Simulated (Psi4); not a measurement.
# NS (Mononitrogen monosulfide): a chain of runs

Aim: a geometry optimisation (UB3LYP/def2-TZVP), then the harmonic vibrations, then the energy (UCCSD(T)/cc-pVTZ) of NS (Mononitrogen monosulfide). 

The results are computed with Psi4 1.11.

**Measured values to compare with.**

NIST CCCBDB quotes, for the gas: dipole moment 1.81 D.

How close the calculation comes is told below.

### Step 1. The structure to begin with

The species is NS (2 atoms), meant as a doublet with charge 0. As SMILES, `[N]=S`. All atoms were displaced at random from a relaxed shape. The run starts from this shape.

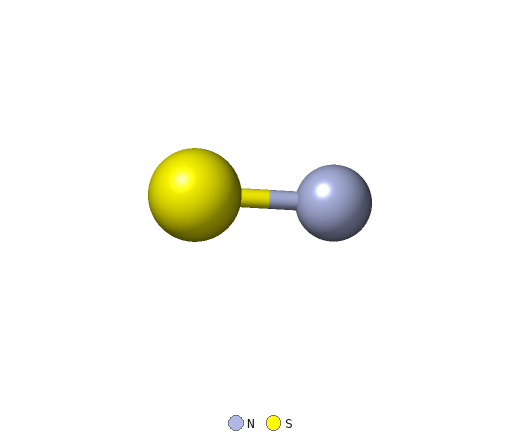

The structure, seen from a chosen angle (nitrogen light blue, sulfur yellow).

### Step 2. A structure relaxation at UB3LYP/def2-TZVP (density fitting) (run 1)

calc.inp reads:

```
memory 1600 MB

molecule geom {
  0 2
  N     -0.132113    -0.001164    -0.063325
  S      0.060442     0.017178     1.399574
  units angstrom
}

set {
  basis        def2-TZVP
  reference    uks
  geom_maxiter 60
}

energy_value, wavefunction = optimize('b3lyp', return_wfn=True)
```

Started as:

```sh
psi4 calc.inp calc.out -n 1
```

calc.out:

```text
Psi4 1.11 release

gradient() will perform analytic gradient computation.

   => Loading Basis Set <=

    Name: DEF2-TZVP
    Role: ORBITAL
    Keyword: BASIS

         ---------------------------------------------------------
                                   SCF
                              UKS Reference
                        1 Threads,   1525 MiB Core
         ---------------------------------------------------------

  ==> Geometry <==

    Molecular point group: c2v
    Full point group: C_inf_v

    Geometry (in Angstrom), charge = 0, multiplicity = 2:

       Center              X                  Y                   Z               Mass
    ------------   -----------------  -----------------  -----------------  -----------------
         N           -0.000000000000     0.000000000000    -1.026184572486    14.003074004430
         S            0.000000000000     0.000000000000     0.449446594571    31.972071174400

  Running in c2v symmetry.

  Rotational constants: A = ************  B =      0.79500  C =      0.79500 [cm^-1]
  Rotational constants: A = ************  B =  23833.64765  C =  23833.64765 [MHz]
  Nuclear repulsion =   40.164404844636003

  Charge       = 0
  Multiplicity = 2
  Electrons    = 23
  Nalpha       = 12
  Nbeta        = 11

  ==> Algorithm <==

  SCF Algorithm Type is DF.
  DIIS enabled.
  MOM disabled.
  Fractional occupation disabled.
  Guess Type is SAD.
  Energy threshold   = 1.00e-08
  Density threshold  = 1.00e-08
  Integral threshold = 1.00e-12

  ==> Primary Basis <==

  Basis Set: DEF2-TZVP
    Blend: DEF2-TZVP
    Number of shells: 24
    Number of basis functions: 68
    Number of Cartesian functions: 78
    Spherical Harmonics?: true
    Max angular momentum: 3

  ==> DFT Potential <==

   => LibXC <=

    Version 7.1.2

   => Composite Functional: B3LYP <=

    B3LYP Hyb-GGA Exchange-Correlation Functional

    Deriv               =              1
    GGA                 =           TRUE
    Meta                =          FALSE

    Exchange Hybrid     =           TRUE
    MP2 Hybrid          =          FALSE

   => Exchange Functionals <=

    0.0800   Slater exchange
    0.7200         Becke 88

   => Exact (HF) Exchange <=

    0.2000               HF

   => Correlation Functionals <=

    0.1900   Vosko, Wilk & Nusair (VWN5_RPA)
    0.8100   Lee, Yang & Parr

   => LibXC Density Thresholds  <==

    XC_HYB_GGA_XC_B3LYP:  1.00E-15

   => Molecular Quadrature <=

    Radial Scheme          =       TREUTLER
    Pruning Scheme         =           NONE
    Nuclear Scheme         =       TREUTLER

    Blocking Scheme        =         OCTREE
    BS radius alpha        =              1
    Pruning alpha          =              1
    Radial Points          =             75
    Spherical Points       =            302
    Total Points           =          42400
    Total Blocks           =            389
    Max Points             =            251
    Max Functions          =             67
    Weights Tolerance      =       1.00E-15

   => Loading Basis Set <=

    Name: (DEF2-TZVP AUX)
    Role: JKFIT
    Keyword: DF_BASIS_SCF

  ==> Integral Setup <==

  DFHelper Memory: AOs need 0.008 GiB; user supplied 1.043 GiB.
  SCF_SUBTYPE=INCORE selected. In-core MEM_DF algorithm will be used.
  Using in-core AOs.

  ==> MemDFJK: Density-Fitted J/K Matrices <==

    J tasked:                   Yes
    K tasked:                   Yes
    wK tasked:                   No
    Memory [MiB]:              1067
    Algorithm:                 Core
    Schwarz Cutoff:           1E-12
    Mask sparsity (%):       0.2163
    Fitting Condition:        1E-10

   => Auxiliary Basis Set <=

  Basis Set: (DEF2-TZVP AUX)
    Blend: DEF2-UNIVERSAL-JKFIT
    Number of shells: 63
    Number of basis functions: 205
    Number of Cartesian functions: 248
    Spherical Harmonics?: true
    Max angular momentum: 4

  Cached 100.0% of DFT collocation blocks in 0.075 [GiB].

  Minimum eigenvalue in the overlap matrix is 1.8752731542E-03.
  Reciprocal condition number of the overlap matrix is 4.3297600228E-04.
    Using symmetric orthogonalization.

  ==> Pre-Iterations <==

  SCF Guess: Superposition of Atomic Densities via on-the-fly atomic UHF (no occupation information).

   -------------------------
    Irrep   Nso     Nmo
   -------------------------
     A1        30      30
     A2         6       6
     B1        16      16
     B2        16      16
   -------------------------
    Total      68      68
   -------------------------

  ==> Iterations <==

                           Total Energy        Delta E     RMS |[F,P]|

   @DF-UKS iter SAD:  -452.62091269403788   -4.52621e+02   0.00000e+00
[... 1 line left out ...]
   @DF-UKS iter   2:  -451.42844584150572    1.22091e+00   4.08234e-02 ADIIS/DIIS
[... 1 line left out ...]
   @DF-UKS iter   4:  -452.91674859044178   -1.18936e-02   1.34789e-03 ADIIS/DIIS
[... 1 line left out ...]
   @DF-UKS iter   6:  -452.91812423635446   -1.85886e-04   1.11603e-04 ADIIS/DIIS
[... 1 line left out ...]
   @DF-UKS iter   8:  -452.91814645093791   -6.05265e-06   1.68250e-05 DIIS
[... 1 line left out ...]
   @DF-UKS iter  10:  -452.91814966500448   -4.15744e-07   2.77841e-06 DIIS
[... 1 line left out ...]
   @DF-UKS iter  12:  -452.91814967804675   -5.90774e-10   1.17394e-07 DIIS
[... 1 line left out ...]
   @DF-UKS iter  14:  -452.91814967806135   -3.41061e-13   5.68559e-09 DIIS
[... 9 lines left out ...]
   @Spin Contamination Metric:   6.476884632E-03
[... 1 line left out ...]
   @S^2 Observed:                7.564768846E-01
[... 1 line left out ...]
   @S   Observed:                5.000000000E-01
[... 41 lines left out ...]
  @DF-UKS Final Energy:  -452.91814967806135
[... 4 lines left out ...]
    One-Electron Energy =                -703.3816279670704716
[... 1 line left out ...]
    DFT Exchange-Correlation Energy =     -26.2275889659123500
[... 1 line left out ...]
    VV10 Nonlocal Energy =                  0.0000000000000000
[... 24 lines left out ...]
 Dipole X            :          0.0000000            0.0000000            0.0000000
[... 1 line left out ...]
 Dipole Z            :          0.7331748            0.0148410            0.7480158
[... 104 lines left out ...]
	                                 ==> Convergence Check <==
[... 6 lines left out ...]
	   Step    Total Energy     Delta E     Max Force     RMS Force      Max Disp      RMS Disp   ~
[... 73 lines left out ...]
    Weights Tolerance      =       1.00E-15
[... 44 lines left out ...]
   @DF-UKS iter   0:  -452.91458939854408   -4.52915e+02   1.17390e-03
[... 1 line left out ...]
   @DF-UKS iter   2:  -452.91833818044938    4.82470e-05   3.21972e-04 ADIIS/DIIS
[... 1 line left out ...]
   @DF-UKS iter   4:  -452.91840874362106   -9.67414e-06   7.83629e-06 DIIS
[... 1 line left out ...]
   @DF-UKS iter   6:  -452.91840885447215   -4.71287e-08   1.39172e-06 DIIS
[... 1 line left out ...]
   @DF-UKS iter   8:  -452.91840887447262   -4.54276e-09   3.69831e-07 DIIS
[... 1 line left out ...]
   @DF-UKS iter  10:  -452.91840887552905   -2.92175e-11   1.03884e-08 DIIS
[... 1 line left out ...]
  Energy and wave function converged.
[... 9 lines left out ...]
   @S^2 Expected:                7.500000000E-01
[... 1 line left out ...]
   @S   Expected:                5.000000000E-01
[... 2 lines left out ...]
    Final Occupation by Irrep:
[... 10 lines left out ...]
    Nuclear Repulsion Energy =             39.8514957218149419
[... 1 line left out ...]
    Two-Electron Energy =                 236.2117804662457843
[... 1 line left out ...]
    Empirical Dispersion Energy =           0.0000000000000000
[... 1 line left out ...]
    Total Energy =                       -452.9184088755292237
[... 24 lines left out ...]
 Dipole Y            :          0.0000000            0.0000000            0.0000000
[... 40 lines left out ...]
    Weights Tolerance      =       1.00E-15
[... 35 lines left out ...]
	Measures of convergence in internal coordinates in au.
[... 6 lines left out ...]
	  Convergence Criteria     1.00e-06 *    3.00e-04 *             o    1.20e-03 *             o
[... 80 lines left out ...]
                           Total Energy        Delta E     RMS |[F,P]|
[... 2 lines left out ...]
   @DF-UKS iter   1:  -452.91842781304882   -1.56270e-03   6.69452e-05 DIIS
[... 1 line left out ...]
   @DF-UKS iter   3:  -452.91842971983527   -9.43689e-06   4.47333e-05 DIIS
[... 1 line left out ...]
   @DF-UKS iter   5:  -452.91843113303167   -9.61603e-09   1.60129e-06 DIIS
[... 1 line left out ...]
   @DF-UKS iter   7:  -452.91843114285371   -2.51868e-09   3.20706e-07 DIIS
[... 1 line left out ...]
   @DF-UKS iter   9:  -452.91843114374649   -1.58423e-10   3.25876e-08 DIIS
[... 1 line left out ...]
  Energy and wave function converged.
[... 8 lines left out ...]
   @Spin Contamination Metric:   6.861177291E-03
   @S^2 Expected:                7.500000000E-01
   @S^2 Observed:                7.568611773E-01
   @S   Expected:                5.000000000E-01
   @S   Observed:                5.000000000E-01

    Orbital Energies [Eh]
    ---------------------

    Alpha Occupied:

       1A1   -88.934274     2A1   -14.393258     3A1    -8.009084
       1B2    -5.970707     4A1    -5.968071     1B1    -5.967755
       5A1    -0.950152     6A1    -0.612367     2B1    -0.416298
       2B2    -0.396478     7A1    -0.392919     3B1    -0.222727

    Alpha Virtual:

       3B2    -0.140790     8A1     0.036483     9A1     0.212848
       4B2     0.243371     4B1     0.245898     1A2     0.294781
      10A1     0.295855    11A1     0.301976    12A1     0.352738
[... 15 lines of this table left out ...]
      29A1    19.801514    30A1    31.271337

    Beta Occupied:

       1A1   -88.932106     2A1   -14.379283     3A1    -8.007071
       1B2    -5.970219     4A1    -5.967084     1B1    -5.959897
       5A1    -0.928970     6A1    -0.580993     2B2    -0.388998
       7A1    -0.375576     2B1    -0.360523

    Beta Virtual:

       3B2    -0.128130     3B1    -0.094848     8A1     0.043854
       9A1     0.217255     4B2     0.243492     4B1     0.256044
      10A1     0.307146     1A2     0.311338    11A1     0.313686
[... 15 lines of this table left out ...]
      28A1     9.184805    29A1    19.805852    30A1    31.286013

    Final Occupation by Irrep:
             A1    A2    B1    B2
    DOCC [     7,    0,    2,    2 ]
    SOCC [     0,    0,    1,    0 ]
    NA   [     7,    0,    3,    2 ]
    NB   [     7,    0,    2,    2 ]

  @DF-UKS Final Energy:  -452.91843114375092

   => Energetics <=

    Nuclear Repulsion Energy =             39.7339341193913853
    One-Electron Energy =                -702.5278357784148966
    Two-Electron Energy =                 236.0934566116048643
    DFT Exchange-Correlation Energy =     -26.2179860963322504
    Empirical Dispersion Energy =           0.0000000000000000
    VV10 Nonlocal Energy =                  0.0000000000000000
    Total Energy =                       -452.9184311437508654

  UHF NO Occupations:
  HONO-2 :    2 B2 1.9991604
  HONO-1 :    2 B1 1.9982638
  HONO-0 :    3 B1 1.0000000
  LUNO+0 :    4 B1 0.0017362
  LUNO+1 :    3 B2 0.0008396
  LUNO+2 :    8 A1 0.0004790
  LUNO+3 :    9 A1 0.0003221

Computation Completed

Properties will be evaluated at   0.000000,   0.000000,   0.000000 [a0]

Properties computed using the SCF density matrix

 Multipole Moments:

 ------------------------------------------------------------------------------------
     Multipole            Electronic (a.u.)      Nuclear  (a.u.)        Total (a.u.)
 ------------------------------------------------------------------------------------

 L = 1.  Multiply by 2.5417464519 to convert [e a0] to [Debye]
 Dipole X            :          0.0000000            0.0000000            0.0000000
 Dipole Y            :          0.0000000            0.0000000            0.0000000
 Dipole Z            :          0.7238012            0.0150018            0.7388030
 Magnitude           :                                                    0.7388030

 ------------------------------------------------------------------------------------

	total time  =          3 seconds =       0.05 minutes

         ------------------------------------------------------------
                                   SCF GRAD
         ------------------------------------------------------------

  ==> Geometry <==

    Molecular point group: c2v
    Full point group: C_inf_v

    Geometry (in Angstrom), charge = 0, multiplicity = 2:

       Center              X                  Y                   Z               Mass
    ------------   -----------------  -----------------  -----------------  -----------------
         N            0.000000000000    -0.000000000000    -1.037302082668    14.003074004430
         S            0.000000000000     0.000000000000     0.454315822998    31.972071174400

  Nuclear repulsion =   39.733934119391385

   => Molecular Quadrature <=

    Radial Scheme          =       TREUTLER
    Pruning Scheme         =           NONE
    Nuclear Scheme         =       TREUTLER

    Blocking Scheme        =         OCTREE
    BS radius alpha        =              1
    Pruning alpha          =              1
    Radial Points          =             75
    Spherical Points       =            302
    Total Points           =          42400
    Total Blocks           =            388
    Max Points             =            254
    Max Functions          =             67
    Weights Tolerance      =       1.00E-15

  -Total Gradient:
     Atom            X                  Y                   Z
    ------   -----------------  -----------------  -----------------
       1        0.000000000000    -0.000000000000     0.000251006242
       2        0.000000000000     0.000000000000    -0.000228600709

	total time  =          1 seconds =       0.02 minutes

    			-----------------------------------------

    			 OPTKING 3.0: for geometry optimizations

    			        with contributions from

    			-----------------------------------------

	                            ===> Fragment 1 <==

	 Z (Atomic Numbers)          Masses                          Geom
	       7.000000            14.003074          0.00000000 -0.00000000 -1.96021685
	      16.000000            31.972071          0.00000000  0.00000000  0.85853248

	 - Coordinate -           - BOHR/RAD -       - ANG/DEG -
	 R(1,2)           =         2.818749           1.491618

	        --- Internal Coordinate Step in ANG or DEG, aJ/ANG or AJ/DEG ---
	-------------------------------------------------------------------------------
	           Coordinate      Previous         Force          Change          New
	           ----------      --------        ------          ------        ------
	               R(1,2)       1.49162        0.00198        0.00021       1.49183
	-------------------------------------------------------------------------------

	                                 ==> Convergence Check <==

	Measures of convergence in internal coordinates in au.

	Criteria marked as inactive (o), active & met (*), and active & unmet ( ).

	----------------------------------------------------------------------------------------------
	   Step    Total Energy     Delta E     Max Force     RMS Force      Max Disp      RMS Disp
	----------------------------------------------------------------------------------------------
	  Convergence Criteria     1.00e-06 *    3.00e-04 *             o    1.20e-03 *             o
	----------------------------------------------------------------------------------------------
	     3    -452.91843114   -2.23e-05      2.40e-04 *    2.40e-04 o    3.93e-04 *    3.93e-04 o  ~
	----------------------------------------------------------------------------------------------

Next Geometry in Ang
	Fragment 1 (Ang)

	    N   0.0000000000  -0.0000000000  -1.0374059406
	    S   0.0000000000   0.0000000000   0.4544196809

    Final optimized geometry and variables:
    Molecular point group: c2v
    Full point group: C_inf_v

    Geometry (in Angstrom), charge = 0, multiplicity = 2:

    N           -0.000000000000     0.000000000000    -1.037302082668
    S            0.000000000000     0.000000000000     0.454315822998

    Psi4 run time: 0:00:12.76

[set-up sections that repeat, and orbital energies of the middle runs, are left out above]
```

On the terminal:

```text
Optimizer: Optimization complete!
```

Run time: 14 s. Hardware: 1 thread of Intel Xeon Platinum 8259CL at 2.50GHz (Skylake/Cascade Lake), shared host; peak memory 0.32 GiB.

Steps, from the record of the run:

```
step  energy from the first frame kept (eV)  largest force (eV/Å)
   0                                 0.0000                0.9620
   1                                -0.0071                0.2652
   2                                -0.0077                0.0129
```

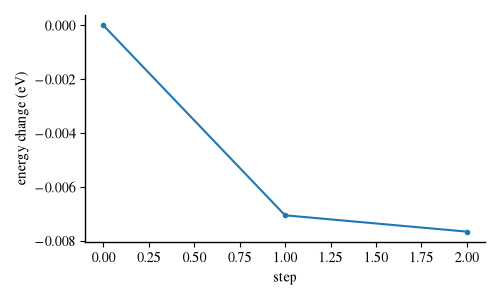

Energy along the run.

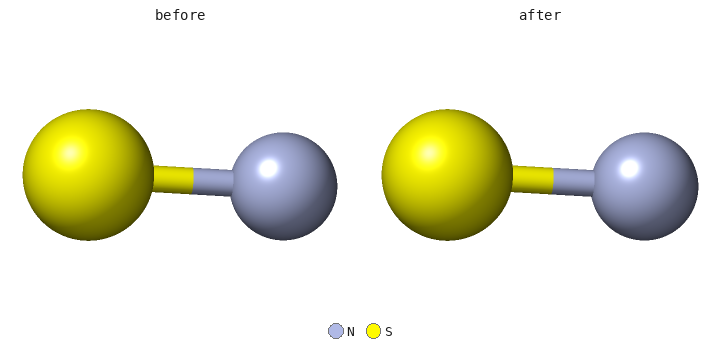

Before and after, at one scale.

After the run. Bond lengths: N1–S2 1.492 Å.

(Part 1 of 2 ends here.)
